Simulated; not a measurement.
# MoTe₂: electron bands

A single layer of MoTe₂ with a hexagonal cell, 3.6 Å from its lowest to its highest nuclei; a = 3.518 Å in the plane. The bands below were calculated with the PBE functional (a plane-wave cutoff of 420 eV and 12 × 12 × 1 k-points). Dots are the computed points. Zero is the top of the valence band.

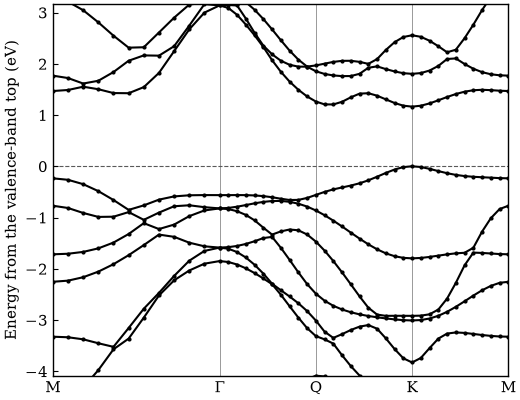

## Exercises

1. Where on the path does the valence band peak?
2. Where does the lowest empty state lie?
3. Is the gap on this path direct, and how large is it?

## Answers

1. At K.
2. At K.
3. Direct, 1.16 eV.

Gaps from PBE tend to fall short of measured ones, often by a third or more. Spin–orbit coupling is left out.

The run (SCF, fields at the nuclei and bands, PBE, Te2Mo, 3 atoms, k-mesh 12×12×1, cutoff 420 eV) took 7.6 s on 4 threads of Arm Neoverse V2, shared host.
